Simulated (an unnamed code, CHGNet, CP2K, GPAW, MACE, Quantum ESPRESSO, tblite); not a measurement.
# Running P6_3/mmc (COD entry) MoS2, displaced supercell (54 atoms) with tblite

Aim: run P6_3/mmc (COD entry) MoS2, displaced supercell (54 atoms) in tblite and see how near its forces come to a plane-wave reference.

Program: tblite 0.8.0. Level of theory: the method is named at each step. Results are calculated unless marked as measured.

The database entry behind the starting cell differs from later determinations by our own check (about 0.3 % long), so it need not match the best structure at ambient conditions.

**1. Set-up**

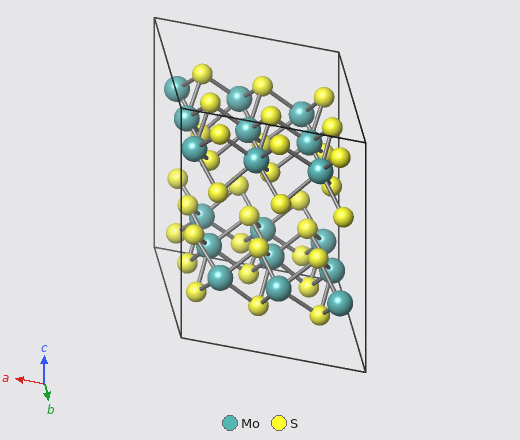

The starting structure, seen from a free direction (molybdenum teal, sulfur yellow).

The cell holds 54 atoms: 18 Mo and 36 S. Cell: a = 9.507 Å, b = 9.507 Å, c = 12.324 Å, α = 90.0°, β = 90.0°, γ = 120.0°. It derives from MoS2 (P6_3/mmc (measured, COD)), repeated 3×3×1. P6_3/mmc (COD entry) MoS2 (cell 3.169, 3.169, 12.32, 90, 90, 120), 3 x 3 x 1 conventional cells; every coordinate displaced by a Gaussian of 0.05 Å. Then every atom was moved at random, 0.02 Å r.m.s. a Cartesian component.

The yardstick, on the same geometry:

```
method                                           : Kohn-Sham DFT, PBE, SSSP efficiency 1.3.0 pseudopotentials, plane waves (Quantum ESPRESSO 7.5); sssp-pbe-1.3.0-efficiency, cutoffs 45/360 Ry, Γ point
r.m.s. force component                           : 1.188 eV/Å
longest force                                    : 4.818 eV/Å
pressure                                         : 4.529 GPa
gap (highest filled to lowest empty level) : 0.8429 eV
time                                             : 3.4 min on 2 MPI ranks of Arm Neoverse V1, shared host
CPU time                                         : 6.8 min
```

**2. GFN1-xTB**

Method: GFN1-xTB tight binding, diagonalisation.

File run.py:

```python
import numpy as np
from ase.io import read
from tblite.ase import TBLite

atoms = read("structure.xyz")
atoms.calc = TBLite(method="GFN1-xTB", electronic_temperature=580, accuracy=1.0, max_iterations=250, mixer_damping=0.1, verbosity=1)
energy = atoms.get_potential_energy()
forces = atoms.get_forces()
print(f"energy {energy:.6f} eV")
print("forces (eV/A)")
for i, (a, f) in enumerate(zip(atoms, forces)):
    print(f"{i:4d} {a.symbol:2s} {f[0]:10.5f} {f[1]:10.5f} {f[2]:10.5f}")
stress = -atoms.get_stress(voigt=False) * 160.21766
print("stress (GPa, compression positive)")
for row in stress:
    print(" ".join(f"{x:10.4f}" for x in row))
print("charges (e)")
print(np.array2string(atoms.get_charges(), precision=4, suppress_small=True, max_line_width=110, threshold=100000))
```

File structure.xyz:

```xyz
54
Lattice="9.50700 0.00000 0.00000 -4.75350 8.23330 0.00000 0.00000 0.00000 12.32400" Properties=species:S:1:pos:R:3 pbc="T T T"
Mo 0.03418 1.85653 3.03429
Mo 1.55254 0.87940 9.11052
S 0.05590 1.74250 7.71396
S 1.53105 0.87890 1.51326
S 1.60564 1.01187 4.54386
S -0.00395 1.86361 10.79545
Mo -1.53766 4.59221 3.09111
Mo 0.02339 3.64620 9.21133
S -1.53229 4.63741 7.63891
S 0.02657 3.70210 1.47605
S 0.07729 3.76575 4.63752
S -1.56984 4.64103 10.80741
Mo -3.08640 7.37531 2.96799
Mo -1.62703 6.29024 9.25717
S -3.24374 7.33842 7.60982
S -1.63577 6.37965 1.56724
S -1.58681 6.45622 4.64800
S -3.08545 7.34962 10.78067
Mo 3.16664 1.82195 3.03836
Mo 4.75911 0.90352 9.32076
S 3.23756 1.78753 7.63607
S 4.69508 0.84449 1.56145
S 4.82870 0.83848 4.62754
S 3.17886 1.83487 10.75183
Mo 1.60649 4.52469 3.20202
Mo 3.17762 3.65954 9.26777
S 1.67152 4.57953 7.72604
S 3.14553 3.67872 1.56490
S 3.12153 3.65559 4.67363
S 1.60526 4.61411 10.77894
Mo 0.08975 7.35382 3.13005
Mo 1.64927 6.35989 9.23314
S -0.01935 7.32838 7.67415
S 1.53220 6.37661 1.45744
S 1.49887 6.41308 4.58983
S 0.06061 7.27997 10.81579
Mo 6.33485 1.77107 3.11354
Mo 7.96439 0.91225 9.23326
S 6.36056 1.82829 7.58000
S 7.98303 0.96494 1.50538
S 7.88991 0.99549 4.47053
S 6.28869 1.81643 10.79348
Mo 4.80227 4.60768 3.19155
Mo 6.37682 3.56617 9.22316
S 4.79566 4.53103 7.73960
S 6.31983 3.62487 1.49182
S 6.27001 3.67625 4.63912
S 4.77964 4.49011 10.81382
Mo 3.12001 7.30343 3.09221
Mo 4.81054 6.43087 9.26691
S 3.20933 7.33809 7.66158
S 4.73696 6.36829 1.57377
S 4.83811 6.41160 4.65231
S 3.13812 7.28211 10.77586
```

Started as:

```
$ OMP_NUM_THREADS=1 python run.py > output.txt
```

Output:

```text
------------------------------------------------------------
  cycle        total energy    energy error   density error
------------------------------------------------------------
      1     -167.0157875725  -1.6706046E+02   8.5740340E-01
      2     -171.4452744610  -4.4294869E+00   6.0751628E-01
      3     -172.8488089499  -1.4035345E+00   4.5718178E-01
      4     -167.1887109439   5.6600980E+00   6.9421437E-01
      5     -172.9449687194  -5.7562578E+00   8.1048788E-02
      6     -172.9537940761  -8.8253568E-03   7.3680968E-02
      7     -172.9715641816  -1.7770105E-02   5.8519490E-02
      8     -172.9927414480  -2.1177266E-02   2.9081951E-02
      9     -172.9964656485  -3.7242005E-03   6.5400252E-03
     10     -172.9965298139  -6.4165396E-05   2.8634289E-03
     11     -172.9966172017  -8.7387730E-05   1.1317721E-03
     12     -172.9966178779  -6.7627923E-07   1.0834547E-03
     13     -172.9966252521  -7.3741253E-06   5.6729272E-04
     14     -172.9966273570  -2.1049198E-06   1.0228940E-04
     15     -172.9966273990  -4.1989836E-08   3.1583693E-05
     16     -172.9966274036  -4.6515254E-09   8.9392534E-06
------------------------------------------------------------
energy -4707.478009 eV
forces (eV/A)
   0 Mo   -0.46767    1.20283    0.00708
   1 Mo    2.15747    0.14220    3.15773
   2 S    -1.34874    1.37458   -2.54109
   3 S     0.68026    1.05521   -2.05797
   4 S    -0.24649   -1.04919    1.57057
   5 S     0.43204   -0.40810    0.43271
   6 Mo   -1.14510   -0.68840   -0.04730
   7 Mo   -0.05566    0.54832    0.35516
   8 S    -0.40851   -1.26363   -0.71831
   9 S     0.20267    0.04367    0.07460
  10 S    -1.62743   -1.60395    1.95406
  11 S     0.01658   -1.82900    1.10067
  12 Mo   -2.24891   -0.82860    3.38753
  13 Mo    0.75201    3.12029   -1.29259
  14 S     0.76765   -0.92913   -0.56694
  15 S     1.94023    0.05181   -1.86854
  16 S     0.23388   -0.06906    0.22230
  17 S    -0.45682    0.08984    0.74449
  18 Mo    0.53103    0.25796    0.48819
  19 Mo    0.43205   -0.28620   -2.51433
  20 S    -0.14551    0.31565    0.00126
  21 S     0.74164    0.67844   -1.35022
  22 S    -0.85705    1.20004    1.74722
  23 S    -0.85001   -0.40170    1.04746
[...]
46 S     1.64303   -0.71733    1.50279
  47 S     0.23016    0.58700    0.40169
  48 Mo    0.94251    0.06909   -1.06848
  49 Mo   -0.70899   -0.84855   -0.14387
  50 S     0.00874   -0.38862   -0.28702
  51 S     0.09033    0.23762   -0.73287
  52 S    -0.06534    1.08393    0.59091
  53 S     0.71489    0.40995    1.06142
stress (GPa, compression positive)
   10.9485    -0.7725     0.3094
   -0.7725    11.0411    -1.4786
    0.3094    -1.4786     6.0110
charges (e)
[ 0.4575  0.4658 -0.2233 -0.2186 -0.2402 -0.2277  0.4136  0.4022 -0.2238 -0.2173 -0.2279 -0.2143  0.4937
  0.458  -0.2125 -0.227  -0.2275 -0.2308  0.4159  0.4694 -0.2241 -0.2417 -0.2241 -0.2312  0.4789  0.48
 -0.2347 -0.2361 -0.2249 -0.2169  0.4872  0.4813 -0.2346 -0.2265 -0.2292 -0.2212  0.4816  0.4201 -0.2175
 -0.2237 -0.2425 -0.2209  0.4846  0.4355 -0.2308 -0.2267 -0.2296 -0.2254  0.4104  0.4288 -0.2248 -0.2299
 -0.2304 -0.2262]
```

Banners, paths, timers and routine set-up lines are dropped from the logs unmarked, and long logs keep their key lines alone; longer cuts are marked.

Against the reference:

```yaml
r_m_s_force_component: 1.216 eV/Å
r_m_s_difference_of_force_components: 387.6 meV/Å
longest_difference_of_force_vectors: 988.3 meV/Å
force_difference_over_r_m_s_force: 32.62 %
slope_of_forces_against_the_reference_s: 0.9702
correlation_of_force_components: 0.9483
pressure: 9.334 GPa
pressure_difference: 4.805 GPa
```

Length of the force difference by element (eV/Å):

| element | atoms | mean | most |
| --- | --- | --- | --- |
| Mo | 18 | 0.27 | 0.53 |
| S | 36 | 0.79 | 0.99 |

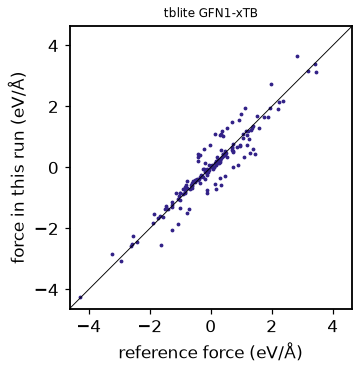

Force components against those of the reference; the line marks equality.

Local excerpt of 13 atoms (numbers count through the whole input) about Mo8, whose charge lies farthest from its element's mean; x, y, z are measured from there.

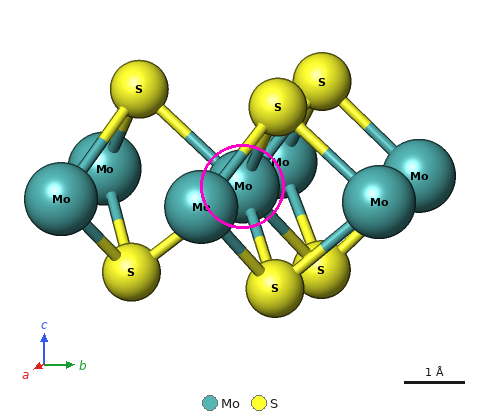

The atoms of the table, within 3.2 Å (arrows a, b, c point along x, y, z); some may hide others; the central atom is ringed.

| atom | x | y | z | distance (Å) | bonds | Mulliken charge (e) | Fx | Fy | Fz (eV/Å) |
| --- | --- | --- | --- | --- | --- | --- | --- | --- | --- |
| Mo8 | 0.00 | 0.00 | 0.00 | 0.00 | 6 | 0.40 | -0.06 | 0.55 | 0.36 |
| S6 | -0.03 | -1.78 | 1.58 | 2.38 | 3 | -0.23 | 0.43 | -0.41 | 0.43 |
| S27 | 1.65 | 0.93 | -1.49 | 2.41 | 3 | -0.23 | -0.42 | -0.26 | -1.51 |
| S3 | 0.03 | -1.90 | -1.50 | 2.42 | 3 | -0.22 | -1.35 | 1.37 | -2.54 |
| S9 | -1.56 | 0.99 | -1.57 | 2.42 | 3 | -0.22 | -0.41 | -1.26 | -0.72 |
| S30 | 1.58 | 0.97 | 1.57 | 2.43 | 3 | -0.22 | -0.13 | -0.68 | 1.10 |
| S12 | -1.59 | 0.99 | 1.60 | 2.46 | 3 | -0.21 | 0.02 | -1.83 | 1.10 |
| Mo14 | -1.65 | 2.64 | 0.05 | 3.12 | 6 | 0.46 | 0.75 | 3.12 | -1.29 |
| Mo38 | -1.57 | -2.73 | 0.02 | 3.15 | 6 | 0.42 | -1.37 | -0.05 | 0.15 |
| Mo44 | -3.15 | -0.08 | 0.01 | 3.15 | 6 | 0.44 | 0.59 | 1.30 | -0.09 |
| Mo26 | 3.15 | 0.01 | 0.06 | 3.15 | 6 | 0.48 | 0.34 | -0.52 | -0.57 |
| Mo2 | 1.53 | -2.77 | -0.10 | 3.16 | 6 | 0.47 | 2.16 | 0.14 | 3.16 |
| Mo32 | 1.63 | 2.71 | 0.02 | 3.16 | 6 | 0.48 | -0.83 | 1.22 | -0.82 |

Atoms are counted from 1 here, from 0 in the log.

Forces lie 33 % from the reference's.

The difference per atom is largest on S (0.79 eV/Å on average, against 0.27 on Mo).

**3. Results**

```json
{
  "force difference from the reference": "tblite GFN1-xTB, 33 %"
}
```

What this shows: Tight binding differs by 33 % (tblite GFN1-xTB); it is another model, with fitted parameters of its own, and the xTB methods hold dispersion. Its pressure misses by +4.8 GPa. Periodic xTB results under one method name differ between programs and library versions. The reference's pressure holds the uncorrected Pulay stress of its 45 Ry basis, so small pressure differences, and their order, may be the reference's own error. The reference's pressure of 4.5 GPa belongs to a cell and atoms that aren't relaxed at this level. The runs have no spin polarisation, so any moments at edges, vacancies or dangling bonds can't form. The electronic-structure runs sample only Γ, in a cell whose shortest periodic width is 8 Å.

[Also dropped from logs without a mark: logging warnings of Python, and SIESTA's first energy breakdown and zero terms.]

[Logs are printed without paths, hosts, clocks, repeated set-up lines and the standing remarks that a program may print on its own settings, such as how far it seeks lower states.]

[Hosts, paths, dates, database ids (printed as entryN), source tags and the programs' standing remarks are cut or masked in the printed files.]
